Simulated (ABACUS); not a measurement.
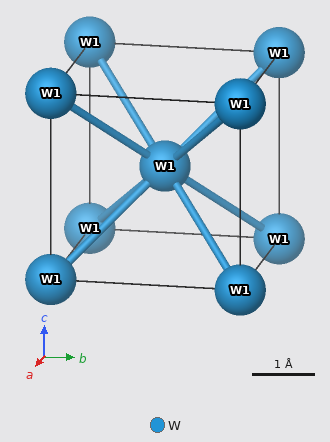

Fig. 1: The structure as given in the input (ball-and-stick view of the cell 2 times as large as that of the calculation, set on its symmetry axes, seen slightly off an axis; atoms are numbered from 1 in the order of the input). Near neighbours in the crystal (not all of them lie inside the picture): W has 8 W at 2.74 Å.

## Run report: W, band-structure run

System: W (Im-3m, 1 atom in the cell).
Method: Kohn-Sham DFT of a periodic cell, BLYP, PseudoDojo NC SR 0.5 PBE standard, no spin polarisation (ABACUS 3.10.1).

The structure derives from an entry of the Crystallography Open Database. It belongs to a series of runs on one base structure; here: bands on the converged density.

Input
```
INPUT_PARAMETERS
suffix              W
calculation         nscf
basis_type          lcao
pseudo_dir          ./
orbital_dir         ./
symmetry            -1
dft_functional      GGA_X_B88+GGA_C_LYP
ecutwfc             100.0
pseudo_rcut         10
nspin               1
nbands              17
ks_solver           scalapack_gvx
smearing_method     fd
smearing_sigma      0.00367493
scf_thr             1e-07
scf_nmax            100
mixing_type         broyden
mixing_beta         0.7
init_chg            file
out_band            1
```

File STRU
```
ATOMIC_SPECIES
W 183.8400 W.upf

NUMERICAL_ORBITAL
W_confined-atom_7au_3s2p2d1f.orb

LATTICE_CONSTANT
1.8897261246

LATTICE_VECTORS
-1.5823450000 1.5823450000 1.5823450000
1.5823450000 -1.5823450000 1.5823450000
1.5823450000 1.5823450000 -1.5823450000

ATOMIC_POSITIONS
Direct

W
0.0
1
0.0000000000 0.0000000000 0.0000000000 1 1 1
```

File KPT
```
K_POINTS
8
Line
0.00000000 0.00000000 0.00000000 10 // G
0.50000000 -0.50000000 0.50000000 10 // H
0.00000000 0.00000000 0.50000000 10 // N
0.00000000 0.00000000 0.00000000 10 // G
0.25000000 0.25000000 0.25000000 10 // P
0.50000000 -0.50000000 0.50000000 1 // H
0.25000000 0.25000000 0.25000000 10 // P
0.00000000 0.00000000 0.50000000 1 // N
```

Machine: 4 threads of Intel Xeon (Sapphire Rapids), 16 GiB of memory available, shared host.

Run as:
```bash
OMP_NUM_THREADS=1 mpirun -np 4 abacus > log
```

Log
```
ABACUS v3.10.1

               Atomic-orbital Based Ab-initio Computation at UStc

 ------------------------------------------------------------------------------------

 READING GENERAL INFORMATION
                           global_out_dir = OUT.W/
                           global_in_card = INPUT
                               pseudo_dir = ./
                              orbital_dir = ./
                                    DSIZE = 4
                                    GSIZE = 1

 READING UNITCELL INFORMATION
                                    ntype = 1
                  lattice constant (Bohr) = 1.88973
              lattice constant (Angstrom) = 1

 READING ATOM TYPE 1
                               atom label = W
                      L=0, number of zeta = 3
                      L=1, number of zeta = 2
                      L=2, number of zeta = 2
                      L=3, number of zeta = 1
             number of atom for this type = 1

                        TOTAL ATOM NUMBER = 1
DIRECT COORDINATES
    atom                   x                   y                   z     mag                  vx                  vy                  vz
taud_W1            0.0000000000        0.0000000000        0.0000000000  0.0000        0.0000000000        0.0000000000        0.0000000000

                          Volume (Bohr^3) = 106.945
                             Volume (A^3) = 15.8476

 Lattice vectors: (Cartesian coordinate: in unit of a_0)
             -1.58234            +1.58234            +1.58234
             +1.58234            -1.58234            +1.58234
             +1.58234            +1.58234            -1.58234
 Reciprocal vectors: (Cartesian coordinate: in unit of 2 pi/a_0)
                   +0           +0.315987           +0.315987
            +0.315987                  +0           +0.315987
            +0.315987           +0.315987                  +0
 The esolver type has been set to : ksdft_lcao

                PAO radial cut off (Bohr) = 10

 Read in pseudopotential file is W.upf
                     pseudopotential type = NC
          exchange-correlation functional = PBE
                 nonlocal core correction = 1
                        valence electrons = 14
                                     lmax = 3
                           number of zeta = 4
                     number of projectors = 8
                           L of projector = 0
                           L of projector = 0
                           L of projector = 1
                           L of projector = 1
                           L of projector = 2
                           L of projector = 2
                           L of projector = 3
                           L of projector = 3
 XC functional updated to : GGA_X_B88+GGA_C_LYP
          exchange-correlation functional = GGA_X_B88+GGA_C_LYP
     initial pseudo atomic orbital number = 10

 SETUP THE ELECTRONS NUMBER
             electron number of element W = 14
       total electron number of element W = 14
            AUTOSET number of electrons:  = 14
                           occupied bands = 7
                                   NLOCAL = 26
                                   NBANDS = 17
                                   NBANDS = 17
                                   NLOCAL = 26

%%%%%%%%%%%%%%%%%%%%%%%%%%%%%%%%%%%%%%%%%%%%%%%%%%%%%%%%%%%%%%%%%%%%%%%%%%%%%%%%%%%%%%%%%%%%%%%%%%%%%%%%%%
 Warning: the number of valence electrons in pseudopotential > 6 for W: [Xe] 4f14 5d4 6s2
 Pseudopotentials with additional electrons can yield (more) accurate outcomes, but may be less efficient.
 If you're confident that your chosen pseudopotential is appropriate, you can safely ignore this warning.
%%%%%%%%%%%%%%%%%%%%%%%%%%%%%%%%%%%%%%%%%%%%%%%%%%%%%%%%%%%%%%%%%%%%%%%%%%%%%%%%%%%%%%%%%%%%%%%%%%%%%%%%%%

 SETUP THE PLANE WAVE BASIS
 energy cutoff for charge/potential (unit:Ry) = 400
            fft grid for charge/potential = [ 36, 36, 36 ]
                        fft grid division = [ 3, 3, 3 ]
        big fft grid for charge/potential = [ 12, 12, 12 ]
                                     nbxx = 432
                                     nrxx = 11664

 SETUP PLANE WAVES FOR CHARGE/POTENTIAL
                    number of plane waves = 14579
                         number of sticks = 809

 PARALLEL PW FOR CHARGE/POTENTIAL
     PROC   COLUMNS(POT)             PW
        1            203           3646
        2            202           3645
        3            202           3644
        4            202           3644
 --------------- sum -------------------
        4            809          14579
                            number of |g| = 168
                                  max |g| = 36.1448
                                  min |g| = 0

----------- Double Check Mixing Parameters Begin ------------
mixing_type: broyden
mixing_beta: 0.7
mixing_gg0: 1
mixing_gg0_min: 0.1
mixing_ndim: 8
----------- Double Check Mixing Parameters End ------------

 SETUP K-POINTS
                                    nspin = 1
                                   nkstot = 62
K-POINTS DIRECT COORDINATES
 KPOINTS    DIRECT_X    DIRECT_Y    DIRECT_Z  WEIGHT
       1  0.00000000  0.00000000  0.00000000  1.0000
       2  0.05000000 -0.05000000  0.05000000  1.0000
       3  0.10000000 -0.10000000  0.10000000  1.0000
       4  0.15000000 -0.15000000  0.15000000  1.0000
       5  0.20000000 -0.20000000  0.20000000  1.0000
       6  0.25000000 -0.25000000  0.25000000  1.0000
       7  0.30000000 -0.30000000  0.30000000  1.0000
       8  0.35000000 -0.35000000  0.35000000  1.0000
       9  0.40000000 -0.40000000  0.40000000  1.0000
      10  0.45000000 -0.45000000  0.45000000  1.0000
      11  0.50000000 -0.50000000  0.50000000  1.0000
      12  0.45000000 -0.45000000  0.50000000  1.0000
      13  0.40000000 -0.40000000  0.50000000  1.0000
      14  0.35000000 -0.35000000  0.50000000  1.0000
      15  0.30000000 -0.30000000  0.50000000  1.0000
      16  0.25000000 -0.25000000  0.50000000  1.0000
      17  0.20000000 -0.20000000  0.50000000  1.0000
      18  0.15000000 -0.15000000  0.50000000  1.0000
      19  0.10000000 -0.10000000  0.50000000  1.0000
      20  0.05000000 -0.05000000  0.50000000  1.0000
      21  0.00000000  0.00000000  0.50000000  1.0000
      22  0.00000000  0.00000000  0.45000000  1.0000
      23  0.00000000  0.00000000  0.40000000  1.0000
      24  0.00000000  0.00000000  0.35000000  1.0000
      25  0.00000000  0.00000000  0.30000000  1.0000
      26  0.00000000  0.00000000  0.25000000  1.0000
      27  0.00000000  0.00000000  0.20000000  1.0000
      28  0.00000000  0.00000000  0.15000000  1.0000
      29  0.00000000  0.00000000  0.10000000  1.0000
      30  0.00000000  0.00000000  0.05000000  1.0000
[... 32 further k points ...]

           k-point number in this process = 62
       minimum distributed K point number = 62

[... K-POINTS CARTESIAN COORDINATES: 62 rows ...]

[... K-POINTS DIRECT COORDINATES: 62 rows ...]

 SETUP PLANE WAVES FOR WAVE FUNCTIONS
     energy cutoff for wavefunc (unit:Ry) = 100
              fft grid for wave functions = [ 36, 36, 36 ]
                    number of plane waves = 2491
                         number of sticks = 249

 PARALLEL PW FOR WAVE FUNCTIONS
     PROC   COLUMNS(POT)             PW
        1             63            624
        2             62            622
        3             62            622
        4             62            623
 --------------- sum -------------------
        4            249           2491

 SET NONLOCAL PSEUDOPOTENTIAL PROJECTORS
 max number of nonlocal projetors among all species is 8

 -------------------------------------------
 NONSELF-CONSISTENT
 -------------------------------------------

 SETUP SEARCHING RADIUS FOR PROGRAM TO SEARCH ADJACENT ATOMS
                  longest orb rcut (Bohr) = 7
   longest nonlocal projector rcut (Bohr) = 2.06
                     search radius (Bohr) = 18.1
              searching radius is (Bohr)) = 18.1
         searching radius unit is (Bohr)) = 1.89
                         PeriodicBoundary = 1
                        Radius(unit:lat0) = 9.59
                                   glayer = [ 6, 6, 6 ]
                             glayer_minus = [ 5, 5, 5 ]

Find the coordinate range of the input atom(unit:lat0).
                                  min_tau = [ -23.7, -23.7, -23.7 ]
                                  max_tau = [ 23.7, 23.7, 23.7 ]
                                BoxNumber = [ 11, 11, 11 ]

 SETUP EXTENDED REAL SPACE GRID FOR GRID INTEGRATION
                          real space grid = [ 36, 36, 36 ]
                 big cell numbers in grid = [ 12, 12, 12 ]
             meshcell numbers in big cell = [ 3, 3, 3 ]
                        extended fft grid = [ 20, 20, 20 ]
                dimension of extened grid = [ 53, 53, 53 ]
                            UnitCellTotal = 125
              Atom number in sub-FFT-grid = 1
    Local orbitals number in sub-FFT-grid = 26
                                ParaV.nnr = 25181
                                 init_chg = file
 try to read charge from file
 Read in the charge density: OUT.W//W-CHARGE-DENSITY.restart

 LCAO ALGORITHM --------------- ION=   1  ELEC=   1--------------------------------
[... levels at 62 k points of this process ...]

 Density error is 0.00000000000
----------------------------------------------------------
     Energy           Rydberg                 eV
----------------------------------------------------------
 E_KohnSham     -151.3747226626      -2059.5587613815
 E_KS(sigma->0) -151.3745437470      -2059.5563271090
 E_Harris       -151.3747226626      -2059.5587613815
 E_band         -5.5611116814        -75.6628060809
 E_one_elec     -15.4229020845       -209.8393480453
 E_Hartree      16.1433306937        219.6412821324
 E_xc           -32.8234955548       -446.5865678232
 E_Ewald        -119.2712978857      -1622.7692591004
 E_entropy(-TS) -0.0003578313        -0.0048685450
 E_descf        0.0000000000         0.0000000000
 E_exx          0.0000000000         0.0000000000
 E_Fermi        1.7237355119         23.4526248069
----------------------------------------------------------

 charge density convergence is achieved
 final etot is -2059.5587614 eV
 EFERMI = 23.452624807 eV

 STATE ENERGY(eV) AND OCCUPATIONS    NSPIN == 1
 1/62 kpoint (Cartesian) = 0.0000 0.0000 0.0000 (467 pws)
       1       -51.1155      0.0322581
       2       -14.6901      0.0322581
       3       -14.6901      0.0322581
       4       -14.6901      0.0322581
       5        13.6113      0.0322581
       6        21.7801      0.0322581
       7        21.7801      0.0322581
       8        21.7801      0.0322581
       9        25.3502    1.06366e-18
      10        25.3502    1.06366e-18
      11        37.8252        0.00000
      12        37.8252        0.00000
      13        37.8252        0.00000
      14        52.5815        0.00000
      15        52.5815        0.00000
      16        52.5815        0.00000
      17        70.8486        0.00000

 2/62 kpoint (Cartesian) = 0.0000 0.031599 0.0000 (457 pws)
       1       -51.1090      0.0322581
       2       -14.7367      0.0322581
       3       -14.7115      0.0322581
       4       -14.7115      0.0322581
       5        13.8555      0.0322581
       6        21.7590      0.0322581
       7        21.7590      0.0322581
       8        21.8892      0.0322581
       9        24.9868    1.52296e-15
      10        25.4812    7.73343e-20
      11        38.2243        0.00000
      12        38.2418        0.00000
      13        38.2418        0.00000
      14        49.6394        0.00000
      15        52.4282        0.00000
      16        52.4282        0.00000
      17        67.0757        0.00000

 3/62 kpoint (Cartesian) = 0.0000 0.063197 0.0000 (458 pws)
       1       -51.0903      0.0322581
       2       -14.8641      0.0322581
       3       -14.7738      0.0322581
       4       -14.7738      0.0322581
       5        14.5566      0.0322581
       6        21.7322      0.0322581
       7        21.7322      0.0322581
       8        22.2158      0.0322581
       9        24.0461    2.25855e-07
      10        25.7943    1.47569e-22
      11        39.2444        0.00000
      12        39.4348        0.00000
      13        39.4348        0.00000
      14        44.9861        0.00000
      15        51.7430        0.00000
      16        51.7430        0.00000
      17        62.3049        0.00000

 4/62 kpoint (Cartesian) = 0.0000 0.094796 0.0000 (457 pws)
       1       -51.0619      0.0322581
       2       -15.0396      0.0322581
       3       -14.8717      0.0322581
       4       -14.8717      0.0322581
       5        15.6161      0.0322581
       6        21.7926      0.0322581
       7        21.7926      0.0322581
       8        22.7530      0.0322580
       9        22.8166      0.0322580
      10        26.1962    4.76883e-26
      11        40.5407        0.00000
      12        41.0371        0.00000
      13        41.2227        0.00000
      14        41.2227        0.00000
      15        50.1229        0.00000
      16        50.1229        0.00000
      17        59.8717        0.00000

 5/62 kpoint (Cartesian) = 0.0000 0.12639 0.0000 (455 pws)
       1       -51.0271      0.0322581
       2       -15.2239      0.0322581
       3       -14.9962      0.0322581
       4       -14.9962      0.0322581
       5        16.8664      0.0322581
       6        21.5293      0.0322581
       7        22.0346      0.0322581
       8        22.0346      0.0322581
       9        23.4807      0.0117096
      10        26.4925    1.27110e-28
      11        38.6584        0.00000
      12        41.8631        0.00000
      13        43.0542        0.00000
      14        43.0542        0.00000
      15        48.1884        0.00000
      16        48.1884        0.00000
      17        57.1629        0.00000

 6/62 kpoint (Cartesian) = 0.0000 0.15799 0.0000 (455 pws)
       1       -50.9900      0.0322581
       2       -15.3829      0.0322581
       3       -15.1356      0.0322581
       4       -15.1356      0.0322581
       5        18.0275      0.0322581
       6        20.3231      0.0322581
       7        22.5248      0.0322581
       8        22.5248      0.0322581
       9        24.3642    3.89677e-10
      10        26.5216    7.11333e-29
      11        37.9539        0.00000
      12        42.7212        0.00000
      13        42.7212        0.00000
      14        43.1014        0.00000
      15        48.7079        0.00000
      16        48.7079        0.00000
      17        54.1699        0.00000

[... levels at 56 further k points ...]

 --------------------------------------------
 !FINAL_ETOT_IS -2059.558761381486 eV
 --------------------------------------------

 Output bands in file: OUT.W/BANDS_1.dat
```

Standard output
```
ABACUS v3.10.1

               Atomic-orbital Based Ab-initio Computation at UStc

 dft_functional readin is: GGA_X_B88+GGA_C_LYP
 dft_functional in pseudopot file is: PBE
 Please make sure this is what you need

%%%%%%%%%%%%%%%%%%%%%%%%%%%%%%%%%%%%%%%%%%%%%%%%%%%%%%%%%%%%%%%%%%%%%%%%%%%%%%%%%%%%%%%%%%%%%%%%%%%%%%%%%
 Warning: the number of valence electrons in pseudopotential > 6 for W: [Xe] 4f14 5d4 6s2
 Pseudopotentials with additional electrons can yield (more) accurate outcomes, but may be less efficient.
 If you're confident that your chosen pseudopotential is appropriate, you can safely ignore this warning.
%%%%%%%%%%%%%%%%%%%%%%%%%%%%%%%%%%%%%%%%%%%%%%%%%%%%%%%%%%%%%%%%%%%%%%%%%%%%%%%%%%%%%%%%%%%%%%%%%%%%%%%%%

 UNIFORM GRID DIM        : 36 * 36 * 36
 UNIFORM GRID DIM(BIG)   : 12 * 12 * 12
func,idGGA_X_B88 106
func,idGGA_C_LYP 131
 ---------------------------------------------------------
 ---------------------------------------------------------
 SPIN    KPOINTS         PROCESSORS  THREADS     NBASE
 1       62              4           4           26
 ---------------------------------------------------------
 Use Systematically Improvable Atomic bases
 ---------------------------------------------------------
 ELEMENT ORBITALS        NBASE       NATOM       XC
 W       3s2p2d1f-7au    26          1
 ---------------------------------------------------------
 Initial plane wave basis and FFT box
 ---------------------------------------------------------
 -------------------------------------------
 NONSELF-CONSISTENT :
 -------------------------------------------
 START CHARGE      : file
 ITER       ETOT/eV          EDIFF/eV         DRHO     TIME/s
 GV1     -2.05955876e+03   0.00000000e+00   0.0000e+00   0.35
```

Key numbers

```json
{"quantity": "outcome", "value": "converged"}
{"quantity": "space group (tolerance 0.01 Å)", "value": "Im-3m (229)"}
{"quantity": "electrons treated", "value": "14"}
{"quantity": "Fermi energy of the self-consistent step", "value": "23.075 eV"}
{"quantity": "wall time", "value": "0.65 s (CPU time 2.4 s)"}
{"quantity": "peak memory", "value": "0.36 GiB"}
```

Notes

Points of doubt noted for this run: home made orbitals. Spin–orbit coupling is left out, which matters for W.
